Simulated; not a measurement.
# ε₂ of BP by r²SCAN, LDA and PBE

BP (space group F4̄3m, No. 216); a = 4.538 Å. The same cell was run with r²SCAN, LDA and PBE on 12 × 12 × 12 k-points with the bands interpolated in between, for independent particles. The plot shows ε₂.

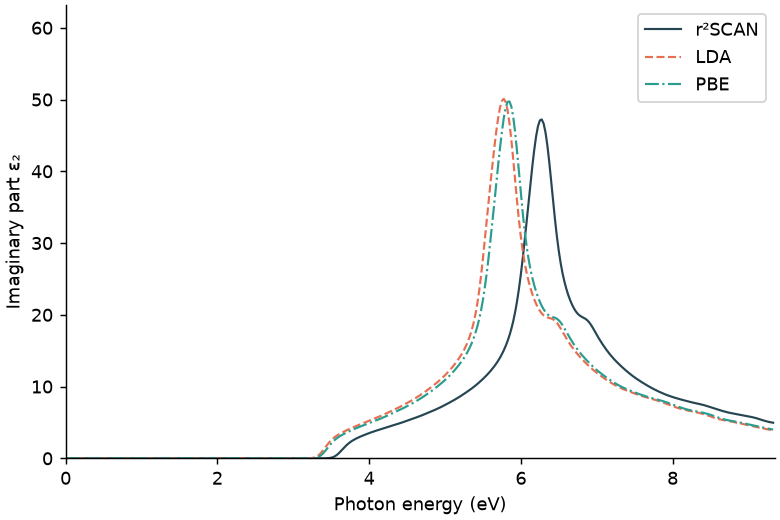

| functional | smallest vertical gap (eV) | ε∞ | one peak of ε₂ (eV) |
| --- | --- | --- | --- |
| r²SCAN | 3.60 | 8.82 | 6.3 |
| LDA | 3.37 | 9.64 | 5.8 |
| PBE | 3.40 | 9.49 | 5.8 |

r²SCAN opens the widest vertical gap, 3.60 eV, 0.23 eV more than LDA, and has the lowest ε∞. Moved up by 0.50 eV, the curve of LDA stays within 6 % of the tallest peak from that of r²SCAN. Excitons are missing, so measured absorption is stronger near its onset. Local fields are left out. With r²SCAN the smallest gap of all, 1.41 eV, is indirect; the weak absorption that sets in there needs phonons and is missing here. All of these functionals as a rule give too small a gap.

Unless a measurement is named, the values are calculated.

What the underlying runs cost (SCF, optical response and bands, BP, 2 atoms, k-mesh 8×8×8, dense mesh 12×12×12), all on 4 threads of AMD EPYC 7B13 (Zen 3), shared host:

| level | cutoff | wall time |
| --- | --- | --- |
| LDA | 420 eV | 3.3 s |
| r2SCAN | 500 eV | 4.3 s |
| PBE | 420 eV | 3.1 s |
